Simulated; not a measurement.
# Magnetic order in a calculation of GdGe

GdGe, orthorhombic, space group Cmcm (No. 63). Collinear spins, LDA+U. Red arrows stand for moments up, blue ones for moments down; the arrows' direction in space is only a way to draw them. Other atoms are drawn small. Thin lines mark a cell that repeats in the calculation.

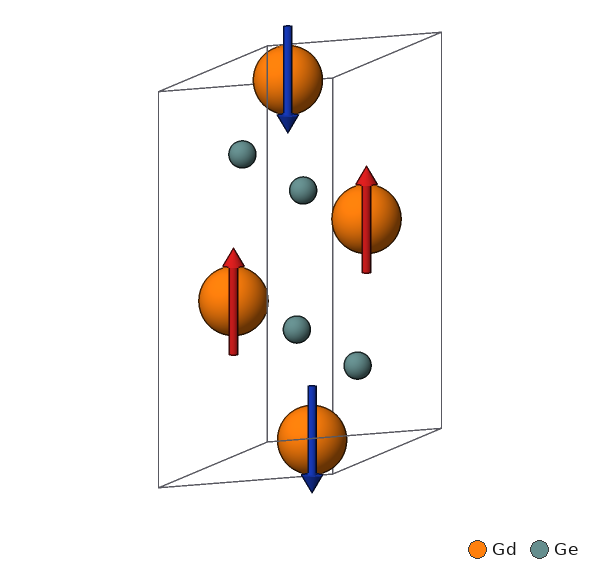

The Gd atoms carry 7.11 μB each, as the program attributes them to the atoms. Counted once each, as many moments point up as down, so the order is antiferromagnetic. Seen from any one Gd atom, both Gd at 3.66 Å are parallel; of the 4 Gd at 3.77 Å, 2 are parallel and 2 antiparallel; both Gd at 4.00 Å are parallel. Whether this order is the lowest in energy takes runs of other orders to tell.

Cost of the run (SCF, LDA+U, spin-polarised, GdGe, 8 atoms, k-mesh 8×4×8, cutoff 420 eV): 78 s of wall time on 2 threads of Arm Neoverse V2, shared host.
